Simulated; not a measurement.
# Structure of Li

Li in the cubic space group Fm3̄m; a = 4.376 Å. This is the relaxed structure, by r²SCAN.

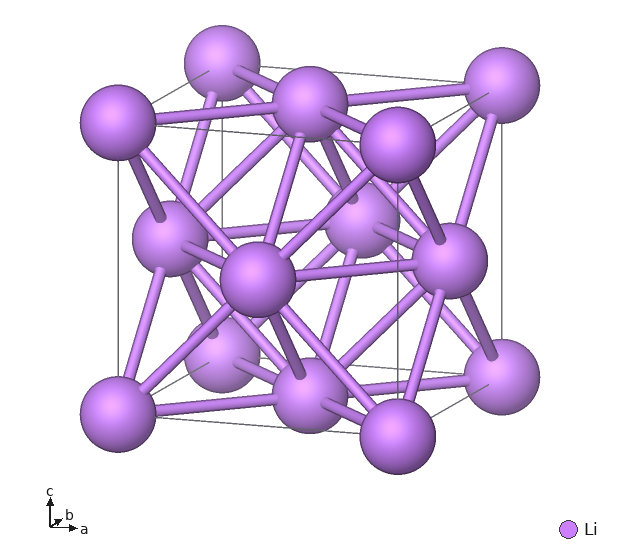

The frame is the conventional cell.

Each Li has twelve Li neighbours, 3.09 Å away, at the corners of a regular cuboctahedron.

With 4 formula units in a cell of 83.8 Å³ the density is 0.55 g/cm³. This is not the usual form of Li, which has the space group Im3̄m.

Cost of the run (cell relaxation, r2SCAN, Li, 1 atom, k-mesh 16×16×16, cutoff 500 eV): 3.5 s of wall time on 4 threads of Arm Neoverse V1, shared host.
